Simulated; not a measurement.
# fcc Au(111) / fcc Cu(111) interface: transmission and 2AR, part 2 of 3

How much resistance does one fcc Au(111) / fcc Cu(111) interface add to a current across the layers? Experiment: current-perpendicular-to-plane resistances of sputtered multilayers at 4.2 K give 2AR = 0.3 ± 0.01 fΩ m² (J. Bass, CPP magnetoresistance of magnetic multilayers: a critical review, arXiv:1511.07387 (2015), Table 10). Those interfaces are textured, rough and intermixed over some layers.

unnamed code; plane-wave DFT, PBE, PAW files; ballistic transport by layer matching (Landauer), zero bias (the session's first sound run).

So far, transmission per spin nearest the Fermi level: step 2 (transmission: PBE) 0.616.

### Step 6. Transmission: LDA

The functional changes to LDA at the same atoms, which shifts d bands against the Fermi level. To save time only the energies from -0.06 to 0.06 eV are solved. The mesh is 52×52 and the cutoff, the files' own for this level, 420 eV.

This step: plane-wave DFT, LDA, PAW files; ballistic transport by layer matching (Landauer), zero bias.

The input, input.yaml:

```yaml
crystal:
  lattice:
    - [2.71996048, 0.0, 0.0]
    - [-1.35998024, 2.355554873, 0.0]
    - [0.0, 0.0, 40.4100037908]
  atoms:
    - { symbol: Au, position: [0.0, 0.0, 0.0247463476] }
    - { symbol: Au, position: [0.3333333333, 0.6666666667, 0.0902426575] }
    - { symbol: Au, position: [0.6666666667, 0.3333333333, 0.1557389674] }
    - { symbol: Au, position: [0.0, 0.0, 0.2212352774] }
    - { symbol: Au, position: [0.3333333333, 0.6666666667, 0.2867315873] }
    - { symbol: Au, position: [0.6666666667, 0.3333333333, 0.3522278972] }
    - { symbol: Au, position: [0.0, 0.0, 0.4177242072] }
    - { symbol: Au, position: [0.3333333333, 0.6666666667, 0.4832205171] }
    - { symbol: Au, position: [0.6666666667, 0.3333333333, 0.548716827] }
    - { symbol: Cu, position: [0.0, 0.0, 0.6042723826] }
    - { symbol: Cu, position: [0.3333333333, 0.6666666667, 0.6498871838] }
    - { symbol: Cu, position: [0.6666666667, 0.3333333333, 0.6955019849] }
    - { symbol: Cu, position: [0.0, 0.0, 0.7411167861] }
    - { symbol: Cu, position: [0.3333333333, 0.6666666667, 0.7867315873] }
    - { symbol: Cu, position: [0.6666666667, 0.3333333333, 0.8323463885] }
    - { symbol: Cu, position: [0.0, 0.0, 0.8779611897] }
    - { symbol: Cu, position: [0.3333333333, 0.6666666667, 0.9235759909] }
    - { symbol: Cu, position: [0.6666666667, 0.3333333333, 0.969190792] }
kpoints:
  mp_grid: { grid: [16, 16, 1] }
hamiltonian:
  xc: lda
scf:
  occupations: { method: fermi_dirac, width: 0.1 }
output:
  transmission:
    leads: [[3, 4], [12, 13]]
    kmesh: [52, 52]
    e_range: [-0.06, 0.06]
    de: 0.04
  write_potential: true
  write_density: true
  volumetric_format: npy
```

On the command line:

```
$ dft run input.yaml --threads 4 --pin off --max-ram 15360MiB --backend cpu --events-out ev --progress --plain --runs-dir out
```

Numbers of over 12 decimals in the logs are rounded to 6 here.

The log of the run:

```text
[...]
Crystal: 18 atoms, lattice volume = 258.908 Å³
Basis set: ecut = 420 eV, 5109 PW (Γ)
Bands: 206, of which v1, the nominal top of the filled ones, is band 171 counted from 1 (170 counted from 0)
Symmetry: 12 space group operations
[...]
k-points: 30 of 256
[...]
SCF iter   1: F=—  HF=-174784.394306 eV  |F-HF|=—  |Δ(HF+E_count)|=         —  Δρ=1.58e-2  dr2=1.46e0  ethr=1.77e-3  ⟨swp⟩=5.0  Hψ=19590  notcnv=0  defer=415
[...]
SCF iter  14: F=-174784.288899 eV  HF=-174784.288899 eV  |F-HF|=6.33e-8  |Δ(HF+E_count)|=   2.50e-9  Δρ=2.46e-6  dr2=5.80e-8  ethr=2.92e-11  ⟨swp⟩=8.8  Hψ=22252  notcnv=0
SCF 1 converged in 14 iterations: F = -174784.288899 eV  dr2 = 5.80e-8
[...]
transmission: 757 of 7560 steps passed
transmission: 1515 of 7560 steps passed
[...]
transmission: 7560 of 7560 steps passed
SCF converged after 14 iterations
Free energy (F): -174784.288899 eV
[...]
Internal energy: -174784.125694 eV  (E = F + TS)
E sigma→0 (E₀):  -174784.207296 eV
Entropy (-TS):   -0.163205 eV (-9.067 meV/atom)
Fermi energy:    18.731684 eV
[...]
--- Band table (eV; the first three rows and the last of 30) ---
  k-point 0: bands = [... 167 lower, 16.6601, 16.6601, 16.7254, 16.7254, 16.9763, 16.9763, 17.0024, 17.1685, ... 31 higher]
  k-point 1: bands = [... 167 lower, 16.6637, 16.7359, 16.7809, 16.9142, 16.9820, 17.0625, 17.1312, 17.1733, ... 31 higher]
  k-point 2: bands = [... 167 lower, 16.7028, 16.7604, 16.8818, 16.9601, 16.9975, 17.1866, 17.2978, 17.3042, ... 31 higher]
  k-point 29: bands = [... 167 lower, 21.2614, 21.3863, 21.6209, 21.7920, 21.9466, 21.9541, 22.1164, 22.3114, ... 31 higher]
--- Transmission ---
  basis      : 55 plane waves across, 30 finite elements along
  points     : 252, standing for a mesh of 52 x 52
[...]
channels       : 6.512574e-1 a spin
[...]
slowest decay  : 0.0249 /Å at (0.4423, 0.0577)
[...]
channels       : 9.112426e-1 a spin
[...]
slowest decay  : 0.0767 /Å at (0.4231, 0.1538)
  junction   : crystal 0 to crystal 1, 12.21 to 30.17 Å
    transmission   : 6.084943e-1 a spin
[...]
```

The job ended after 69 s (4 threads of Arm Neoverse V1, shared host; peak memory 1.9 GiB; 4.5 min of CPU time).

Numbers from this step:

| Property | Result |
| --- | --- |
| free energy | -174784.2889 eV |
| energy at zero smearing | -174784.2073 eV |
| Fermi energy | 18.73 eV |
| step of the upper lead's potential | 7.6 meV |

Per spin. The transmission, zone mean by energy, zero at the Fermi level:

| energy (eV) | transmission, zone mean |
| --- | --- |
| -0.0600 | 0.604 |
| -0.0200 | 0.608 |
| 0.0200 | 0.617 |
| 0.0600 | 0.614 |

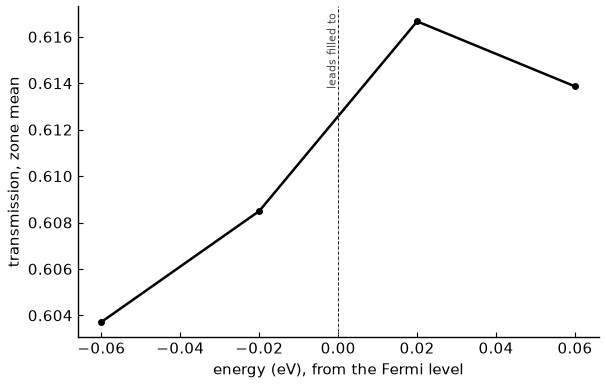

Transmission, zone mean against energy.

Over the solved energies the transmission per spin lies between 0.604 and 0.617, out of 0.652 channels of the lead on average (up to 0.660).

### Step 7. Resistance: LDA

This step: plane-wave DFT, LDA, PAW files; ballistic transport by layer matching (Landauer), zero bias; specific resistance of one interface, 1/T less the mean of the leads' 1/N.

Numbers from this step:

```
area resistance                                           : 0.2671 fΩ m²
T over the leads' mean channel count                      : 0.7806
twice the interface resistance (2AR, or 2AR* for magnets) : 0.5342 fΩ m²
```

Twice the interface resistance is 0.534 fΩ m² here, against 0.527 in the first run; 78.1 % of the two leads' mean channel count pass, 78.3 % before.

### Step 8. Transmission: r2SCAN, cutoff 500 eV

The same with r2SCAN, the dearer rung. To save time only the energies from -0.06 to 0.06 eV are solved. The mesh is 52×52 and the cutoff, the files' own for this level, 500 eV.

This step: plane-wave DFT, r2SCAN, PAW files; ballistic transport by layer matching (Landauer), zero bias.

input.yaml: that of step 6 with these lines changed.

```diff
@@ -27,3 +27,3 @@
 hamiltonian:
-  xc: lda
+  xc: r2scan
 scf:
```

Total energies of two functionals don't compare. The cutoff isn't typed and follows the default for these files.

The log of the run:

```text
[...]
Crystal: 18 atoms, lattice volume = 258.908 Å³
Basis set: ecut = 500 eV, 6447 PW (Γ), exchange–correlation on 80×80×1200 points (64 copies of the dense FFT grid, shifted against one another)
Bands: 206, of which v1, the nominal top of the filled ones, is band 171 counted from 1 (170 counted from 0)
Symmetry: 12 space group operations
[...]
k-points: 30 of 256
[...]
SCF iter   1: F=—  HF=-178151.196323 eV  |F-HF|=—  |Δ(HF+E_count)|=         —  Δρ=3.06e-2  dr2=5.67e0  dr2_τ=5.16e-2  ethr=1.77e-3  ⟨swp⟩=5.0  Hψ=19367  notcnv=0  defer=432
[...]
SCF iter  19: F=-178150.932836 eV  HF=-178150.932836 eV  |F-HF|=7.36e-8  |Δ(HF+E_count)|=  2.33e-10  Δρ=3.30e-6  dr2=8.03e-8  dr2_τ=3.36e-10  ethr=2.92e-11  ⟨swp⟩=8.6  Hψ=23818  notcnv=0
SCF 1 converged in 19 iterations: F = -178150.932836 eV  dr2 = 8.03e-8
[...]
transmission: 814 of 8064 steps passed
transmission: 1614 of 8064 steps passed
[...]
transmission: 8064 of 8064 steps passed
SCF converged after 19 iterations
Free energy (F): -178150.932836 eV
[...]
Internal energy: -178150.778122 eV  (E = F + TS)
E sigma→0 (E₀):  -178150.855479 eV
Entropy (-TS):   -0.154714 eV (-8.595 meV/atom)
Fermi energy:    19.002263 eV
[...]
--- Band table (eV; the first three rows and the last of 30) ---
  k-point 0: bands = [... 167 lower, 16.8085, 16.8085, 16.8975, 16.8975, 17.1630, 17.1630, 17.3315, 17.3641, ... 31 higher]
  k-point 1: bands = [... 167 lower, 16.8188, 16.9071, 16.9164, 17.0924, 17.1687, 17.2615, 17.3085, 17.3688, ... 31 higher]
  k-point 2: bands = [... 167 lower, 16.8591, 16.9325, 17.0119, 17.1052, 17.1840, 17.3821, 17.4478, 17.5063, ... 31 higher]
  k-point 29: bands = [... 167 lower, 21.6688, 21.7967, 22.0460, 22.2582, 22.3999, 22.4122, 22.5914, 22.8121, ... 31 higher]
--- Transmission ---
  basis      : 61 plane waves across, 32 finite elements along
  points     : 252, standing for a mesh of 52 x 52
[...]
channels       : 6.556953e-1 a spin
[...]
slowest decay  : 0.0284 /Å at (0.0962, 0.0192)
[...]
channels       : 9.134615e-1 a spin
[...]
slowest decay  : 0.2600 /Å at (0.4038, 0.1731)
  junction   : crystal 0 to crystal 1, 12.21 to 30.17 Å
    transmission   : 6.090961e-1 a spin
[...]
```

Run time: 2.2 min. Hardware: 4 threads; peak memory 2.7 GiB; 8.4 min of CPU time.

This step gave:

| Item | Value |
| --- | --- |
| free energy | -178150.9328 eV |
| energy at zero smearing | -178150.8555 eV |
| Fermi energy | 19.00 eV |
| step of the lead's potential | 3.3 meV |
| step of the upper lead's potential | 8.2 meV |

Per spin. Table of transmission, zone mean by energy, zero at the Fermi level:

| energy (eV) | transmission, zone mean |
| --- | --- |
| -0.0600 | 0.606 |
| -0.0200 | 0.609 |
| 0.0200 | 0.610 |
| 0.0600 | 0.610 |

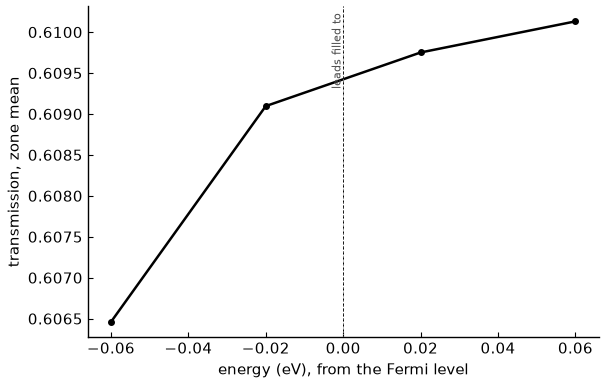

Transmission, zone mean, plotted against energy.

Over the solved energies the transmission per spin lies between 0.606 and 0.610, out of 0.657 channels of the lead on average (up to 0.665).

### Step 9. Resistance: r2SCAN

This step: plane-wave DFT, r2SCAN, PAW files; ballistic transport by layer matching (Landauer), zero bias; specific resistance of one interface, 1/T less the mean of the leads' 1/N.

This step gave:

```
area resistance                                           : 0.2763 fΩ m²
T over the leads' mean channel count                      : 0.7755
twice the interface resistance (2AR, or 2AR* for magnets) : 0.5525 fΩ m²
```

Twice the interface resistance is 0.553 fΩ m² here, against 0.527 in the first run; 77.5 % of the two leads' mean channel count pass, 78.3 % before.

### Step 10. Transmission: PBE on the lower metal's lattice, k-mesh 15×15×1, in plane spacing 2.8838 Å

The common lattice is now the lower metal's own, which puts all the misfit on the upper one. To save time only the energies from -0.06 to 0.06 eV are solved. The mesh is 50×50 and the cutoff, the files' own for this level, 420 eV.

This step: plane-wave DFT, PBE, PAW files; ballistic transport by layer matching (Landauer), zero bias.

The cell differs from the one that the last finished run ended in (a 2.720 → 2.884 Å, b 2.720 → 2.884 Å, c 40.410 → 35.950 Å).

The input, input.yaml:

```yaml
crystal:
  lattice:
    - [2.8837582304, 0.0, 0.0]
    - [-1.4418791152, 2.4974078859, 0.0]
    - [0.0, 0.0, 35.9497922541]
  atoms:
    - { symbol: Au, position: [0.0, 0.0, 0.0278165724] }
    - { symbol: Au, position: [0.3333333333, 0.6666666667, 0.0933128824] }
    - { symbol: Au, position: [0.6666666667, 0.3333333333, 0.1588091923] }
    - { symbol: Au, position: [0.0, 0.0, 0.2243055022] }
    - { symbol: Au, position: [0.3333333333, 0.6666666667, 0.2898018121] }
    - { symbol: Au, position: [0.6666666667, 0.3333333333, 0.3552981221] }
    - { symbol: Au, position: [0.0, 0.0, 0.420794432] }
    - { symbol: Au, position: [0.3333333333, 0.6666666667, 0.4862907419] }
    - { symbol: Au, position: [0.6666666667, 0.3333333333, 0.5517870519] }
    - { symbol: Cu, position: [0.0, 0.0, 0.6073426074] }
    - { symbol: Cu, position: [0.3333333333, 0.6666666667, 0.6529574086] }
    - { symbol: Cu, position: [0.6666666667, 0.3333333333, 0.6985722098] }
    - { symbol: Cu, position: [0.0, 0.0, 0.744187011] }
    - { symbol: Cu, position: [0.3333333333, 0.6666666667, 0.7898018121] }
    - { symbol: Cu, position: [0.6666666667, 0.3333333333, 0.8354166133] }
    - { symbol: Cu, position: [0.0, 0.0, 0.8810314145] }
    - { symbol: Cu, position: [0.3333333333, 0.6666666667, 0.9266462157] }
    - { symbol: Cu, position: [0.6666666667, 0.3333333333, 0.9722610169] }
kpoints:
  mp_grid: { grid: [15, 15, 1] }
hamiltonian:
  xc: pbe
scf:
  occupations: { method: fermi_dirac, width: 0.1 }
output:
  transmission:
    leads: [[3, 4], [12, 13]]
    kmesh: [50, 50]
    e_range: [-0.06, 0.06]
    de: 0.04
  write_potential: true
  write_density: true
  volumetric_format: npy
```

The log of the run:

```text
[...]
Crystal: 18 atoms, lattice volume = 258.908 Å³
Basis set: ecut = 420 eV, 5065 PW (Γ)
Bands: 206, of which v1, the nominal top of the filled ones, is band 171 counted from 1 (170 counted from 0)
Symmetry: 12 space group operations
[...]
k-points: 27 of 225
[...]
SCF iter   1: F=—  HF=-177967.504716 eV  |F-HF|=—  |Δ(HF+E_count)|=         —  Δρ=4.19e-3  dr2=2.58e0  ethr=1.77e-3  ⟨swp⟩=5.0  Hψ=17262  notcnv=0  defer=380
[...]
SCF iter  12: F=-177967.484646 eV  HF=-177967.484646 eV  |F-HF|=7.12e-8  |Δ(HF+E_count)|=   2.29e-8  Δρ=3.12e-6  dr2=6.94e-8  ethr=2.92e-11  ⟨swp⟩=9.0  Hψ=22468  notcnv=0
SCF 1 converged in 12 iterations: F = -177967.484646 eV  dr2 = 6.94e-8
[...]
transmission: 658 of 6552 steps passed
transmission: 1314 of 6552 steps passed
[...]
transmission: 6552 of 6552 steps passed
SCF converged after 12 iterations
Free energy (F): -177967.484646 eV
[...]
Internal energy: -177967.319344 eV  (E = F + TS)
E sigma→0 (E₀):  -177967.401995 eV
Entropy (-TS):   -0.165302 eV (-9.183 meV/atom)
Fermi energy:    19.160160 eV
[...]
--- Band table (eV; the first three rows and the last of 27) ---
  k-point 0: bands = [... 167 lower, 17.3868, 17.3868, 17.5795, 17.5855, 17.5855, 17.6809, 17.8823, 17.8823, ... 31 higher]
  k-point 1: bands = [... 167 lower, 17.3821, 17.3896, 17.4475, 17.5898, 17.7189, 17.8853, 17.9555, 18.0871, ... 31 higher]
  k-point 2: bands = [... 167 lower, 17.3956, 17.4779, 17.6027, 17.6313, 17.7541, 17.8935, 18.0932, 18.1694, ... 31 higher]
  k-point 26: bands = [... 167 lower, 20.6322, 20.8764, 20.8764, 21.2842, 21.4342, 21.6653, 21.6653, 21.7705, ... 31 higher]
--- Transmission ---
  basis      : 61 plane waves across, 28 finite elements along
  points     : 234, standing for a mesh of 50 x 50
[...]
channels       : 8.100000e-1 a spin
[...]
slowest decay  : 0.0288 /Å at (0.0800, 0.0000)
[...]
channels       : 9.736000e-1 a spin
[...]
slowest decay  : 0.1623 /Å at (0.3200, 0.3000)
  junction   : crystal 0 to crystal 1, 10.90 to 26.88 Å
    transmission   : 7.837057e-1 a spin
[...]
```

Elapsed: 72 s, on 4 threads; peak memory 1.8 GiB.

This step gave:

| Quantity | Value |
| --- | --- |
| free energy | -177967.4846 eV |
| energy at zero smearing | -177967.4020 eV |
| Fermi energy | 19.16 eV |
| cell area | 7.202 Å² |
| step of the lead's potential | 1.6 meV |
| step of the upper lead's potential | 10.6 meV |

Per spin. Table of transmission, zone mean by energy, zero at the Fermi level:

| energy (eV) | transmission, zone mean |
| --- | --- |
| -0.0600 | 0.766 |
| -0.0200 | 0.784 |
| 0.0200 | 0.788 |
| 0.0600 | 0.791 |

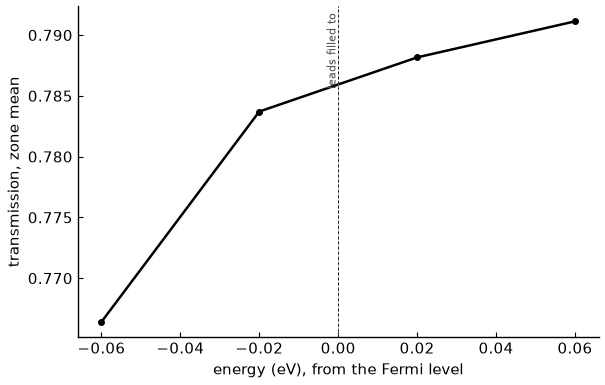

Transmission, zone mean, plotted against energy.

Over the solved energies the transmission per spin lies between 0.766 and 0.791, out of 0.805 channels of the lead on average (up to 0.815).

### Step 11. Resistance: PBE on the lower metal's lattice

This step: plane-wave DFT, PBE, PAW files; ballistic transport by layer matching (Landauer), zero bias; specific resistance of one interface, 1/T less the mean of the leads' 1/N.

This step gave:

```
area resistance                                           : 0.1336 fΩ m²
T over the leads' mean channel count                      : 0.8796
twice the interface resistance (2AR, or 2AR* for magnets) : 0.2671 fΩ m²
```

Twice the interface resistance is 0.267 fΩ m² here, against 0.527 in the first run; 88.0 % of the two leads' mean channel count pass, 78.3 % before.

### Step 12. Transmission: PBE on the upper metal's lattice, k-mesh 17×17×1, in plane spacing 2.5562 Å

And the upper metal's lattice, which puts it on the lower one. To save time only the energies from -0.06 to 0.06 eV are solved. The mesh is 56×56 and the cutoff, the files' own for this level, 420 eV.

This step: plane-wave DFT, PBE, PAW files; ballistic transport by layer matching (Landauer), zero bias.

The cell differs from the one that the last finished run ended in (a 2.884 → 2.556 Å, b 2.884 → 2.556 Å, c 35.950 → 45.755 Å).

The input, input.yaml:

```yaml
crystal:
  lattice:
    - [2.5561627297, 0.0, 0.0]
    - [-1.2780813649, 2.2137018601, 0.0]
    - [0.0, 0.0, 45.7548443702]
  atoms:
    - { symbol: Au, position: [0.0, 0.0, 0.0218556093] }
    - { symbol: Au, position: [0.3333333333, 0.6666666667, 0.0873519192] }
    - { symbol: Au, position: [0.6666666667, 0.3333333333, 0.1528482291] }
    - { symbol: Au, position: [0.0, 0.0, 0.218344539] }
    - { symbol: Au, position: [0.3333333333, 0.6666666667, 0.283840849] }
    - { symbol: Au, position: [0.6666666667, 0.3333333333, 0.3493371589] }
    - { symbol: Au, position: [0.0, 0.0, 0.4148334688] }
    - { symbol: Au, position: [0.3333333333, 0.6666666667, 0.4803297787] }
    - { symbol: Au, position: [0.6666666667, 0.3333333333, 0.5458260887] }
    - { symbol: Cu, position: [0.0, 0.0, 0.6013816442] }
    - { symbol: Cu, position: [0.3333333333, 0.6666666667, 0.6469964454] }
    - { symbol: Cu, position: [0.6666666667, 0.3333333333, 0.6926112466] }
    - { symbol: Cu, position: [0.0, 0.0, 0.7382260478] }
    - { symbol: Cu, position: [0.3333333333, 0.6666666667, 0.783840849] }
    - { symbol: Cu, position: [0.6666666667, 0.3333333333, 0.8294556501] }
    - { symbol: Cu, position: [0.0, 0.0, 0.8750704513] }
    - { symbol: Cu, position: [0.3333333333, 0.6666666667, 0.9206852525] }
    - { symbol: Cu, position: [0.6666666667, 0.3333333333, 0.9663000537] }
kpoints:
  mp_grid: { grid: [17, 17, 1] }
hamiltonian:
  xc: pbe
scf:
  occupations: { method: fermi_dirac, width: 0.1 }
output:
  transmission:
    leads: [[3, 4], [12, 13]]
    kmesh: [56, 56]
    e_range: [-0.06, 0.06]
    de: 0.04
  write_potential: true
  write_density: true
  volumetric_format: npy
```

The log of the run:

```text
[...]
Crystal: 18 atoms, lattice volume = 258.908 Å³
Basis set: ecut = 420 eV, 5175 PW (Γ)
Bands: 206, of which v1, the nominal top of the filled ones, is band 171 counted from 1 (170 counted from 0)
Symmetry: 12 space group operations
[...]
k-points: 33 of 289
[...]
SCF iter   1: F=—  HF=-177964.931268 eV  |F-HF|=—  |Δ(HF+E_count)|=         —  Δρ=6.18e-3  dr2=1.09e1  ethr=1.77e-3  ⟨swp⟩=4.9  Hψ=22060  notcnv=0  defer=499
[...]
SCF iter  14: F=-177964.829874 eV  HF=-177964.829874 eV  |F-HF|=6.94e-8  |Δ(HF+E_count)|=   4.45e-9  Δρ=1.79e-6  dr2=6.93e-8  ethr=2.92e-11  ⟨swp⟩=8.6  Hψ=24516  notcnv=0
SCF 1 converged in 14 iterations: F = -177964.829874 eV  dr2 = 6.93e-8
[...]
transmission: 957 of 9570 steps passed
transmission: 1914 of 9570 steps passed
[...]
transmission: 9570 of 9570 steps passed
SCF converged after 14 iterations
Free energy (F): -177964.829874 eV
[...]
Internal energy: -177964.658746 eV  (E = F + TS)
E sigma→0 (E₀):  -177964.744310 eV
Entropy (-TS):   -0.171128 eV (-9.507 meV/atom)
Fermi energy:    19.118390 eV
[...]
--- Band table (eV; the first three rows and the last of 33) ---
  k-point 0: bands = [... 167 lower, 17.1933, 17.1933, 17.2489, 17.2489, 17.2919, 17.2919, 17.3235, 17.3235, ... 31 higher]
  k-point 1: bands = [... 167 lower, 17.1676, 17.1959, 17.2275, 17.2687, 17.2730, 17.3260, 17.3511, 17.4208, ... 31 higher]
  k-point 2: bands = [... 167 lower, 17.1632, 17.1912, 17.2019, 17.2156, 17.3320, 17.4114, 17.4281, 17.4778, ... 31 higher]
  k-point 32: bands = [... 167 lower, 22.4447, 22.7727, 23.1456, 23.4965, 23.5047, 23.7522, 23.9953, 24.1190, ... 31 higher]
--- Transmission ---
  basis      : 55 plane waves across, 33 finite elements along
  points     : 290, standing for a mesh of 56 x 56
[...]
channels       : 2.853954e-1 a spin
[...]
slowest decay  : 0.0202 /Å at (0.3036, 0.0179)
[...]
channels       : 8.007015e-1 a spin
[...]
slowest decay  : 0.0262 /Å at (0.0714, 0.0357)
  junction   : crystal 0 to crystal 1, 14.49 to 34.12 Å
    transmission   : 2.030606e-1 a spin
[...]
```

The job ended after 62 s (4 threads; peak memory 2 GiB; 4 min of CPU time).

Numbers from this step:

```
free energy                        : -177964.8299 eV
energy at zero smearing            : -177964.7443 eV
Fermi energy                       : 19.12 eV
cell area                          : 5.659 Å²
step of the lead's potential       : 2.3 meV
step of the upper lead's potential : 6.2 meV
```

Per spin. Transmission, zone mean against energy, zero at the Fermi level:

| energy (eV) | transmission, zone mean |
| --- | --- |
| -0.0600 | 0.208 |
| -0.0200 | 0.203 |
| 0.0200 | 0.201 |
| 0.0600 | 0.201 |

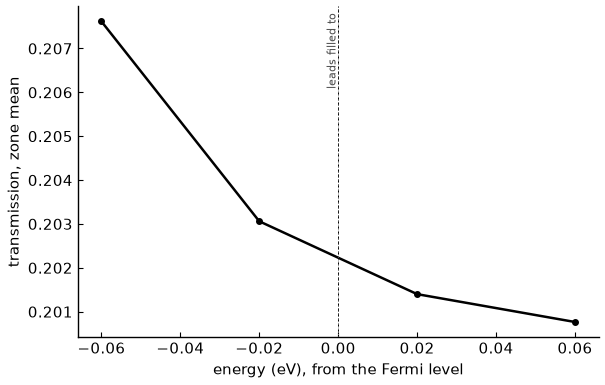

Transmission, zone mean, plotted against energy.

Over the solved energies the transmission per spin lies between 0.201 and 0.208, out of 0.290 channels of the lead on average (up to 0.297).

[end of part 2 of 3]

[Logs are printed without paths, hosts, clocks, repeated set-up lines and the standing remarks that a program may print on its own settings, such as how far it seeks lower states.]

[Hosts, paths, dates, database ids (printed as entryN), source tags and the programs' standing remarks are cut or masked in the printed files.]
